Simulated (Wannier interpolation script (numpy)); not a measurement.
# CaTl: spin Hall effect against filling

CaTl, cubic, space group Pm3̄m (No. 221), a = 3.847 Å. Bands with spin–orbit coupling from PBE in Quantum ESPRESSO were turned into Wannier functions on 4 × 4 × 4 k-points and interpolated to 80 × 80 × 80 for the sum, with Fermi occupations at 300 K. σ^z_xy is the flow along x of spin along z, driven by a field along y. Values are in (ħ/e) S/cm and double in the other common unit, ħ/2e. In this cubic crystal one number holds for every such set of perpendicular axes, up to the sign.

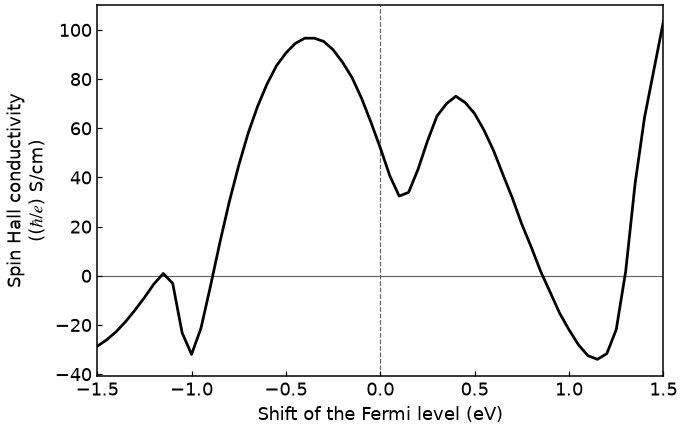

The spin Hall conductivity of the neutral crystal, at zero shift, is 52 (ħ/e) S/cm. It is sensitive to the filling: within 0.1 eV to either side it ranges from 32 to 72 (ħ/e) S/cm. The curve lies farthest from zero at +1.50 eV, the edge of the range, with 103 (ħ/e) S/cm. The unnamed code, with its own potentials, gives 30 (ħ/e) S/cm for the same cell, so the digits say more than the method can. Small kinks in the curve can come from the finite mesh. Moving along the axis means filling or emptying the same bands, so it only hints at what an alloy would do. What impurities add to the effect isn't part of this sum.

Unless a measurement is named, the values are calculated.

Wall times in the study that this comes from, which may hold more runs than are used here (PBE, spin-orbit, CaTl, 2 atoms, cutoff 789.1 eV), on shared hosts:

| program | run | k-mesh | hardware | wall time |
| --- | --- | --- | --- | --- |
| Quantum ESPRESSO's pw.x | SCF | 6×6×6 | 2 MPI ranks of Arm Neoverse V2 | 36 s |
| Quantum ESPRESSO's pw.x | states at fixed density | 4×4×4 | 2 MPI ranks of Arm Neoverse V2 | 3 min |
| Wannier interpolation script | sums over meshes up to 80×80×80 | 4×4×4 | 2 threads of Arm Neoverse V2 | 27 s |

Each time is that of one step. Some steps read the files of earlier runs, which need not all be listed here.
